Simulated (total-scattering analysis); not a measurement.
# Liquid Ni: g(r) and the number of neighbours

Liquid Ni at 2050 K, in a periodic box of 2400 atoms; classical molecular dynamics, EAM universal-3 functions (Foiles, Baskes and Daw, Phys. Rev. B 33, 7983 (1986)). The density is 7.33 g/cm³. All curves are averages over 8.4 ps. How it was made: 2400 atoms placed at random at 7.86 g/cm³, melted at 2330 K for 8 ps, cooled at 200 K/ps.

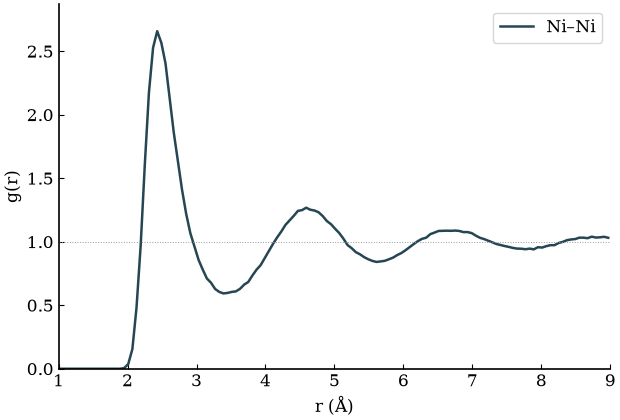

The Ni–Ni curve has its first peak at 2.43 Å and its first minimum at 3.44 Å. Counting up to there gives 12.43 Ni atoms around each Ni. g(r) doesn't fall to zero there (it stays at 0.60), so the count depends somewhat on where the shell is taken to end. Far out g(r) tends to 1, the average density: there is no long-range order.

Values given without a source come from calculations.

Run time: 32 s on 1 thread of Arm Neoverse V1, shared host (LAMMPS, dynamics of 12290 steps in all, Ni, 2400 atoms).
